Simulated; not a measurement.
Single-point calculation, with input and output: Ti3O5 (part 1 of 2)

Ti3O5 (C2/m, 16 atoms in the cell), computed with DFT r2SCAN, scalar-relativistic, plane waves, PAW, spin-polarised.

The structure derives from an entry of the Crystallography Open Database. Figures and captions count atoms from 1; the log counts them from 0 in places.

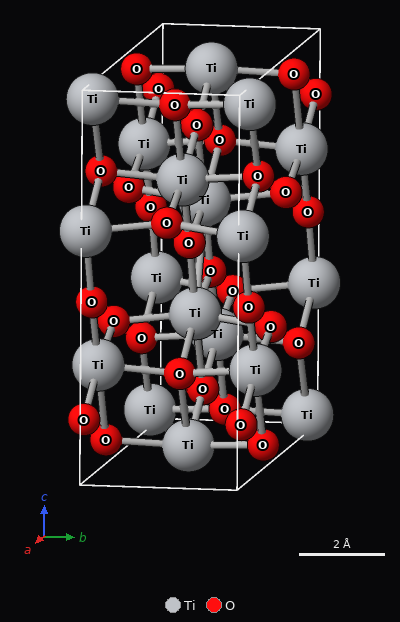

Figure 1. The structure as given in the input (ball-and-stick view of the cell 2 times as large as that of the calculation, set on its symmetry axes, seen slightly off an axis). An atom can appear more than once, as a periodic image. Near neighbours in the periodic cell (some may lie outside the picture): Ti has 6 O at 1.94 to 2.19 Å and 2 Ti at 2.77 to 2.81 Å; Ti has 6 O at 1.83 to 2.18 Å and 1 Ti at 2.60 to 2.81 Å; O has 4 Ti at 1.95 to 2.19 Å; O has 3 Ti at 1.83 to 2.02 Å.

## The input
```yaml
crystal:
  lattice:
    - [4.876, -1.901, 0.0]
    - [4.876, 1.901, 0.0]
    - [-0.3163452429, 0.0, 9.4366990885]
  atoms:
    - { symbol: Ti, position: [0.0538, 0.0538, 0.3659], spin: 1.0 }
    - { symbol: Ti, position: [0.9462, 0.9462, 0.6341], spin: 1.0 }
    - { symbol: Ti, position: [0.7786, 0.7786, 0.2669], spin: 1.0 }
    - { symbol: Ti, position: [0.2214, 0.2214, 0.7331], spin: 1.0 }
    - { symbol: Ti, position: [0.128, 0.128, 0.044], spin: 1.0 }
    - { symbol: Ti, position: [0.872, 0.872, 0.956], spin: 1.0 }
    - { symbol: O, position: [0.953, 0.953, 0.158] }
    - { symbol: O, position: [0.047, 0.047, 0.842] }
    - { symbol: O, position: [0.866, 0.866, 0.441] }
    - { symbol: O, position: [0.134, 0.134, 0.559] }
    - { symbol: O, position: [0.241, 0.241, 0.245] }
    - { symbol: O, position: [0.759, 0.759, 0.755] }
    - { symbol: O, position: [0.588, 0.588, 0.345] }
    - { symbol: O, position: [0.412, 0.412, 0.655] }
    - { symbol: O, position: [0.676, 0.676, 0.06] }
    - { symbol: O, position: [0.324, 0.324, 0.94] }
basis:
  ecutwfc: 500
kpoints:
  mp_grid: { grid: [6, 6, 2] }
hamiltonian:
  xc: r2scan
scf:
  occupations: { method: gaussian, width: 0.1 }
  lower_state_search: "off"
output:
  forces: true
  stress: true
  eigenvalues: true
  populations: true
magnetization:
  spin_polarized: true
```

Machine: 4 threads of Intel Xeon (Granite Rapids), 32 GiB of memory available, shared host.

Run as:
```bash
dft run input.yaml --threads 4 --pin off --max-ram 10240MiB --backend cpu --events-out ev --progress --plain --runs-dir out
```

## Output
```
Engine: dft, x86_64-unknown-linux-gnu
Pseudopotentials: kind: paw
Pseudopotential: Ti, paw, valence charge 12, recommended cutoff 500 eV (meta_gga), Ti.paw
Pseudopotential: O, paw, valence charge 6, recommended cutoff 500 eV (meta_gga), O.paw
Functional definition: r2SCAN
  parameter k0 = 0.174
  parameter k1 = 0.065
  parameter a1 = 4.9479
  exchange = r2scan_x(k0 = k0, k1 = k1, a1 = a1)
  correlation = r2scan_c
Crystal: 16 atoms, lattice volume = 174.943 Å³
Basis set: ecut = 500 eV, 4439 PW (Γ), exchange–correlation on 160×160×288 points (64 copies of the dense FFT grid, shifted against one another)
Bands: 85, of which v1, the nominal top of the filled ones, is band 66 counted from 1 (65 counted from 0)
Symmetry: 4 space group operations
Space group: C2/m (ITA 12), of the structure as read, at distance tolerance 5.6e-5 Å
Magnetic group: BNS 12.58 (UNI 65), of the structure as read, at distance tolerance 5.6e-5 Å
k-points: 26 of 72
Non-local potential: Ti, projectors of the file, l = 0: 3, l = 1: 2, l = 2: 3, l = 3: 1
Non-local potential: O, projectors of the file, l = 0: 2, l = 1: 2, l = 2: 1
PAW form: soft (Blöchl's): semilocal exchange-correlation on the pseudo side does not see the compensation charge
PAW frozen core: Ti, regenerated for the run's functional (the file was generated under x = pbe(κ = 0.804, μ = 0.2195149727645171), c = pbe(β = 0.06672455060314922))
PAW frozen core: O, regenerated for the run's functional (the file was generated under x = pbe(κ = 0.804, μ = 0.2195149727645171), c = pbe(β = 0.06672455060314922))
PAW one-centre angular grid: Ti, 590 points (default); XC on 160 Gauss nodes
PAW one-centre angular grid: O, 302 points (default); XC on 160 Gauss nodes
Initial density: superposition of atomic densities (chi_scale 0.1, normalization cell, long waves kept (reshape's long-wave potential 0.39 eV rms))
Starting moments: Σ|m| = 6 μB on 6 of 16 sites
Initial wavefunctions: pseudopotential atomic-orbital guess
Functional: x = r2scan, c = r2scan; τ floored in thin density (d = 2e-4 eV/Å³)
SCF iter   1: F=-20720.383111 eV  HF=-20736.977225 eV  |F-HF|=1.66e1  |Δ(HF+E_count)|=         —  Δρ=5.16e-2 (↑5.06e-2 ↓5.16e-2)  dr2=2.29e1  dr2_τ=3.88e-1  dr2_m=2.00e0  M=2.000 μB ∫|m|=2.914 μB  β_m=0.30  ethr=3.10e-3  ⟨swp⟩=5.6  Hψ=17023  notcnv=0
preconditioner: auto → Kerker (q_TF=auto, 2.603 Å⁻¹)  [metal: Δε(μ)=0.018 eV  Ē_g=10.649 eV  σ=0.100 eV  W_gap=0.10  n_scr=46 (ndim 8)  ℏωp=25.7 eV  f_vac=0.000  D(μ)=3.86/eV (n_scr^D=28)]
spin=Collinear: Kerker preconditioning applied to the charge; magnetization (m = ρ↑ − ρ↓) channel mixes plain (no charge-response kernel on spin).
SCF iter   2: F=-20735.061007 eV  HF=-20736.910012 eV  |F-HF|=1.85e0  |Δ(HF+E_count)|=   6.72e-2  Δρ=3.65e-2 (↑2.97e-2 ↓3.65e-2)  dr2=5.39e0  dr2_τ=7.64e-2  dr2_m=9.65e-1  M=1.950 μB ∫|m|=2.783 μB  β_m=0.30  ethr=3.10e-3  ⟨swp⟩=2.0  Hψ=5855  notcnv=0  defer=601  κ⁻¹=1.0e0(r=1)
SCF iter   3: F=-20736.651601 eV  HF=-20737.337594 eV  |F-HF|=6.86e-1  |Δ(HF+E_count)|=   4.28e-1  Δρ=2.76e-2 (↑2.31e-2 ↓2.76e-2)  dr2=2.62e0  dr2_τ=3.20e-2  dr2_m=6.18e-1  M=1.679 μB ∫|m|=2.441 μB  β_m=0.30  ethr=3.10e-3  ⟨swp⟩=2.1  Hψ=4683  notcnv=0  defer=606  κ⁻¹=2.9e-2(r=2)
SCF iter   4: F=-20737.122429 eV  HF=-20737.454197 eV  |F-HF|=3.32e-1  |Δ(HF+E_count)|=   1.17e-1  Δρ=1.73e-2 (↑1.68e-2 ↓1.73e-2)  dr2=8.71e-1  dr2_τ=1.45e-2  dr2_m=3.83e-1  M=1.529 μB ∫|m|=2.178 μB  β_m=0.30  ethr=1.98e-3  ⟨swp⟩=2.7  Hψ=6377  notcnv=0  defer=596  κ⁻¹=3.8e-3(r=3)
SCF iter   5: F=-20737.458423 eV  HF=-20737.495760 eV  |F-HF|=3.73e-2  |Δ(HF+E_count)|=   4.16e-2  Δρ=1.66e-2 (↑1.66e-2 ↓1.41e-2)  dr2=3.68e-1  dr2_τ=1.27e-2  dr2_m=3.14e-1  M=1.166 μB ∫|m|=1.767 μB  β_m=0.30  ethr=6.59e-4  ⟨swp⟩=2.9  Hψ=7072  notcnv=0  defer=601  κ⁻¹=1.0e-3(r=4)
SCF iter   6: F=-20737.463934 eV  HF=-20737.578624 eV  |F-HF|=1.15e-1  |Δ(HF+E_count)|=   8.29e-2  Δρ=1.16e-2 (↑1.16e-2 ↓9.84e-3)  dr2=2.44e-1  dr2_τ=6.02e-3  dr2_m=1.61e-1  M=1.194 μB ∫|m|=1.700 μB  β_m=0.30  ethr=2.78e-4  ⟨swp⟩=2.9  Hψ=6434  notcnv=0  defer=604  κ⁻¹=9.7e-4(r=5)
SCF iter   7: F=-20737.539798 eV  HF=-20737.616217 eV  |F-HF|=7.64e-2  |Δ(HF+E_count)|=   3.76e-2  Δρ=8.69e-3 (↑8.69e-3 ↓8.33e-3)  dr2=1.43e-1  dr2_τ=2.48e-3  dr2_m=1.01e-1  M=1.112 μB ∫|m|=1.559 μB  β_m=0.30  ethr=1.85e-4  ⟨swp⟩=2.1  Hψ=4953  notcnv=0  defer=599  κ⁻¹=3.3e-4(r=6)
SCF iter   8: F=-20737.623605 eV  HF=-20737.637461 eV  |F-HF|=1.39e-2  |Δ(HF+E_count)|=   2.12e-2  Δρ=6.88e-3 (↑6.88e-3 ↓6.71e-3)  dr2=5.79e-2  dr2_τ=1.53e-3  dr2_m=6.70e-2  M=1.030 μB ∫|m|=1.430 μB  β_m=0.30  ethr=1.08e-4  ⟨swp⟩=1.1  Hψ=4179  notcnv=0  defer=595  κ⁻¹=1.3e-4(r=7)
SCF iter   9: F=-20737.670918 eV  HF=-20737.652822 eV  |F-HF|=1.81e-2  |Δ(HF+E_count)|=   1.54e-2  Δρ=5.48e-3 (↑5.09e-3 ↓5.48e-3)  dr2=5.04e-3  dr2_τ=8.82e-4  dr2_m=4.37e-2  M=0.971 μB ∫|m|=1.331 μB  β_m=0.88  ethr=4.39e-5  ⟨swp⟩=2.1  Hψ=4545  notcnv=0  defer=595
Mixer restart at iter 9: flushing history
spin-set hold released at iteration 9 (site moments contracting): the magnetisation degrees of freedom join the quasi-Newton model from the next iteration; the mixer history was flushed
SCF iter  10: F=-20737.677728 eV  HF=-20737.664483 eV  |F-HF|=1.32e-2  |Δ(HF+E_count)|=   1.17e-2  Δρ=1.71e-3 (↑1.61e-3 ↓1.71e-3)  dr2=2.92e-3  dr2_τ=1.89e-4  dr2_m=3.68e-3  M=0.926 μB ∫|m|=1.198 μB  β_m=1.20  ethr=3.82e-6  ⟨swp⟩=2.0  Hψ=7602  notcnv=0  defer=591  κ⁻¹=1.0e0(r=1)
SCF iter  11: F=-20737.680667 eV  HF=-20737.669786 eV  |F-HF|=1.09e-2  |Δ(HF+E_count)|=   5.30e-3  Δρ=5.91e-4 (↑5.58e-4 ↓5.91e-4)  dr2=1.49e-3  dr2_τ=4.15e-5  dr2_m=1.87e-4  M=0.896 μB ∫|m|=1.099 μB  β_m=1.20  ethr=2.21e-6  ⟨swp⟩=2.0  Hψ=7066  notcnv=0  defer=582  κ⁻¹=4.7e-2(r=2)
SCF iter  12: F=-20737.681756 eV  HF=-20737.677222 eV  |F-HF|=4.53e-3  |Δ(HF+E_count)|=   7.44e-3  Δρ=3.69e-4 (↑3.68e-4 ↓3.69e-4)  dr2=9.33e-4  dr2_τ=1.19e-5  dr2_m=6.42e-5  M=0.871 μB ∫|m|=1.037 μB  β_m=1.20  ethr=1.13e-6  ⟨swp⟩=2.1  Hψ=6573  notcnv=0  defer=579  κ⁻¹=3.4e-3(r=3)
SCF iter  13: F=-20737.682581 eV  HF=-20737.681615 eV  |F-HF|=9.65e-4  |Δ(HF+E_count)|=   4.39e-3  Δρ=2.37e-4 (↑2.37e-4 ↓2.32e-4)  dr2=4.64e-4  dr2_τ=3.80e-6  dr2_m=3.55e-5  M=0.838 μB ∫|m|=0.972 μB  β_m=1.20  ethr=7.07e-7  ⟨swp⟩=2.0  Hψ=7503  notcnv=0  defer=577  κ⁻¹=2.0e-3(r=4)
SCF iter  14: F=-20737.683012 eV  HF=-20737.682845 eV  |F-HF|=1.67e-4  |Δ(HF+E_count)|=   1.23e-3  Δρ=1.49e-4 (↑1.49e-4 ↓1.20e-4)  dr2=1.32e-4  dr2_τ=1.43e-6  dr2_m=7.03e-6  M=0.783 μB ∫|m|=0.880 μB  β_m=1.20  ethr=3.51e-7  ⟨swp⟩=2.0  Hψ=7889  notcnv=0  defer=563  κ⁻¹=5.3e-4(r=5)
SCF iter  15: F=-20737.683002 eV  HF=-20737.682819 eV  |F-HF|=1.83e-4  |Δ(HF+E_count)|=   2.57e-5  Δρ=1.11e-4 (↑1.04e-4 ↓1.11e-4)  dr2=5.60e-5  dr2_τ=1.15e-6  dr2_m=9.09e-6  M=0.759 μB ∫|m|=0.845 μB  β_m=1.20  ethr=9.98e-8  ⟨swp⟩=2.0  Hψ=7653  notcnv=0  defer=556  κ⁻¹=2.0e-4(r=6)
SCF iter  16: F=-20737.683278 eV  HF=-20737.683156 eV  |F-HF|=1.22e-4  |Δ(HF+E_count)|=   3.37e-4  Δρ=8.50e-5 (↑8.25e-5 ↓8.50e-5)  dr2=2.90e-5  dr2_τ=6.71e-7  dr2_m=6.89e-6  M=0.760 μB ∫|m|=0.847 μB  β_m=1.20  ethr=4.24e-8  ⟨swp⟩=2.2  Hψ=5882  notcnv=0  defer=561  κ⁻¹=9.6e-5(r=7)
SCF iter  17: F=-20737.683302 eV  HF=-20737.683272 eV  |F-HF|=3.06e-5  |Δ(HF+E_count)|=   1.16e-4  Δρ=5.68e-5 (↑5.68e-5 ↓5.37e-5)  dr2=2.35e-5  dr2_τ=2.52e-7  dr2_m=2.58e-6  M=0.767 μB ∫|m|=0.858 μB  β_m=1.20  ethr=2.19e-8  ⟨swp⟩=2.0  Hψ=7263  notcnv=0  defer=561  κ⁻¹=1.4e-5(r=8)
SCF iter  18: F=-20737.683321 eV  HF=-20737.683314 eV  |F-HF|=7.79e-6  |Δ(HF+E_count)|=   4.17e-5  Δρ=3.04e-5 (↑3.04e-5 ↓2.92e-5)  dr2=1.09e-5  dr2_τ=5.77e-8  dr2_m=5.44e-7  M=0.774 μB ∫|m|=0.869 μB  β_m=1.20  ethr=1.78e-8  ⟨swp⟩=2.1  Hψ=7081  notcnv=0  defer=561  κ⁻¹=1.3e-4(r=8)
SCF iter  19: F=-20737.683331 eV  HF=-20737.683327 eV  |F-HF|=3.95e-6  |Δ(HF+E_count)|=   1.35e-5  Δρ=1.53e-5 (↑1.45e-5 ↓1.53e-5)  dr2=2.25e-6  dr2_τ=2.05e-8  dr2_m=6.46e-8  M=0.782 μB ∫|m|=0.881 μB  β_m=1.20  ethr=8.24e-9  ⟨swp⟩=2.0  Hψ=7360  notcnv=0  defer=561  κ⁻¹=4.2e-4(r=8)
SCF iter  20: F=-20737.683333 eV  HF=-20737.683331 eV  |F-HF|=1.91e-6  |Δ(HF+E_count)|=   3.61e-6  Δρ=1.09e-5 (↑1.09e-5 ↓1.09e-5)  dr2=5.48e-7  dr2_τ=1.02e-8  dr2_m=1.39e-8  M=0.782 μB ∫|m|=0.881 μB  β_m=1.20  ethr=1.71e-9  ⟨swp⟩=2.0  Hψ=7320  notcnv=0  defer=561  κ⁻¹=2.8e-4(r=8)
SCF iter  21: F=-20737.683333 eV  HF=-20737.683332 eV  |F-HF|=7.01e-7  |Δ(HF+E_count)|=   1.39e-6  Δρ=7.09e-6 (↑7.09e-6 ↓6.19e-6)  dr2=1.80e-7  dr2_τ=3.00e-9  dr2_m=1.02e-8  M=0.782 μB ∫|m|=0.881 μB  β_m=1.20  ethr=4.15e-10  ⟨swp⟩=2.0  Hψ=7297  notcnv=0  defer=561  κ⁻¹=2.5e-4(r=8)
iter 22 did not close the SCF: its close was put off for a magnetic moment that had not settled (scf_convergence_deferred on its scf_iter line)
SCF iter  22: F=-20737.683333 eV  HF=-20737.683333 eV  |F-HF|=1.27e-7  |Δ(HF+E_count)|=   7.17e-7  Δρ=3.58e-6 (↑2.99e-6 ↓3.58e-6)  dr2=4.67e-8  dr2_τ=7.37e-10  dr2_m=1.39e-9  M=0.781 μB ∫|m|=0.880 μB  β_m=1.20  ethr=7.58e-11  ⟨swp⟩=11.2  Hψ=19198  notcnv=0  κ⁻¹=1.2e-4(r=8)
iter 23 did not close the SCF: its close was put off for a magnetic moment that had not settled (scf_convergence_deferred on its scf_iter line)
SCF iter  23: F=-20737.683333 eV  HF=-20737.683333 eV  |F-HF|=6.43e-8  |Δ(HF+E_count)|=   8.00e-8  Δρ=2.20e-6 (↑2.20e-6 ↓2.19e-6)  dr2=1.85e-8  dr2_τ=3.90e-10  dr2_m=5.85e-10  M=0.781 μB ∫|m|=0.880 μB  β_m=1.20  ethr=3.54e-11  ⟨swp⟩=1.9  Hψ=12971  notcnv=0  κ⁻¹=2.8e-4(r=8)
iter 24 did not close the SCF: its close was put off for a magnetic moment that had not settled (scf_convergence_deferred on its scf_iter line)
SCF iter  24: F=-20737.683333 eV  HF=-20737.683333 eV  |F-HF|=1.02e-8  |Δ(HF+E_count)|=   6.40e-8  Δρ=1.17e-6 (↑1.12e-6 ↓1.17e-6)  dr2=5.75e-9  dr2_τ=1.21e-10  dr2_m=2.65e-10  M=0.781 μB ∫|m|=0.880 μB  β_m=1.20  ethr=1.40e-11  ⟨swp⟩=1.2  Hψ=12069  notcnv=0  κ⁻¹=1.8e-4(r=8)
SCF iter  25: F=-20737.683333 eV  HF=-20737.683333 eV  |F-HF|=2.10e-9  |Δ(HF+E_count)|=   1.06e-8  Δρ=6.36e-7 (↑6.36e-7 ↓5.36e-7)  dr2=1.55e-9  dr2_τ=3.60e-11  dr2_m=1.15e-10  M=0.781 μB ∫|m|=0.880 μB  ethr=4.35e-12  ⟨swp⟩=1.5  Hψ=12587  notcnv=0
SCF 1 converged in 25 iterations: F = -20737.683333 eV  dr2 = 1.55e-9
  greatest PAW one-centre occupation: 1.002 electrons in one spin orbital (limit 2), on the Ti atom at site 5 (counted from 0), in its partial waves of l = 1
```

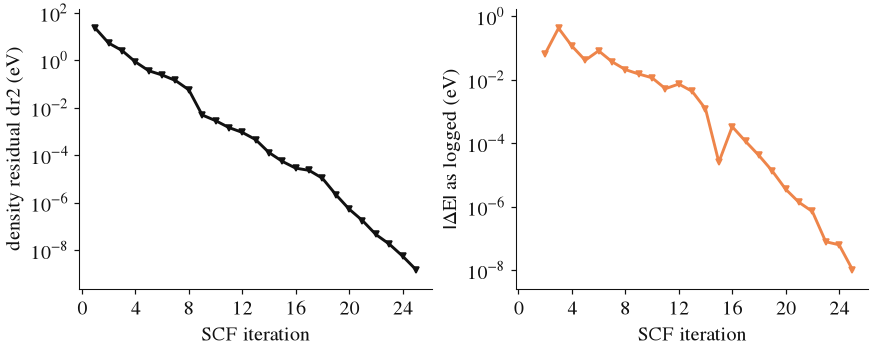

Figure 2. Convergence of the self-consistent field: density residual dr2 and size of the energy change against the SCF iteration. The residual falls at every step.

```
this state was not tested for a lower state beside it, because the mixer in use, unlike msr1, does not test its closes by its own steps (another_mixer; see scf.mixing.algorithm and scf.lower_state_search)
SCF converged after 25 iterations
Magnetization: 0.7809 μB (66.3905 up, 65.6095 down)
Absolute magnetization: 0.8835 μB (∫|ρ↑−ρ↓|, with the PAW one-centre terms)
Spin contamination: 0.0101 ħ² per cell (⟨S²⟩ above its minimum at these occupations)
```

Time and hardware: the r2SCAN single point behind this (16 atoms in its input) needed 30 s (wall time) on 4 threads of Intel Xeon 6975P-C (Granite Rapids). The machine was shared with other jobs. The program was a development build.
